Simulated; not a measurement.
# Counting the atoms in a cell of CsCaBr₃

CsCaBr₃ in the cubic space group Pm3̄m, with a = 5.528 Å. The picture shows the structure after relaxing cell and atoms with LDA.

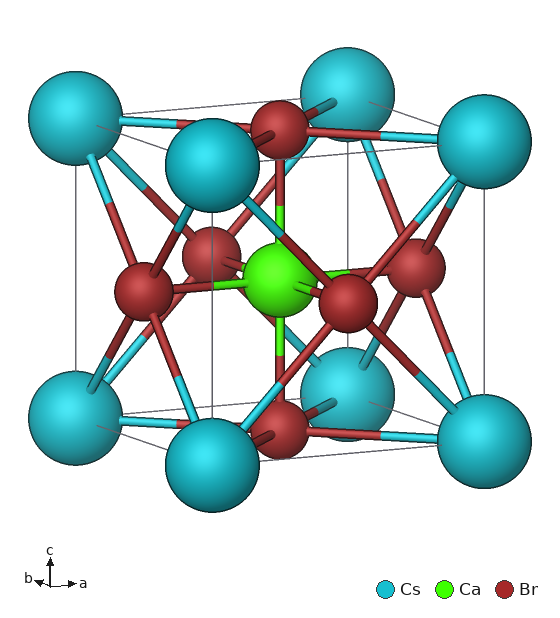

The picture shows more atoms than one cell owns: a corner is shared by eight cells, an edge by four and a face by two. That gives:

| element | place | drawn | share of each | atoms |
| --- | --- | --- | --- | --- |
| Cs | at a corner | 8 | 1/8 | 1 |
| Ca | inside | 1 | 1 | 1 |
| Br | on a face | 6 | 1/2 | 3 |

So the cell holds 1 Cs, 1 Ca and 3 Br, which is one formula unit of CsCaBr₃.

Its volume is 168.94 Å³ and the atoms in it weigh 412.70 u, so the density is 412.70 × 1.6605 / 168.94 = 4.06 g/cm³.

The structure is taken as given: this run doesn't tell whether it is the form that the compound takes at room conditions.

The run (cell relaxation, LDA, CsCaBr3, 5 atoms, k-mesh 5×5×5, cutoff 420 eV) took 12 s on 1 thread of Intel Xeon Platinum 8488C (Sapphire Rapids), shared host.
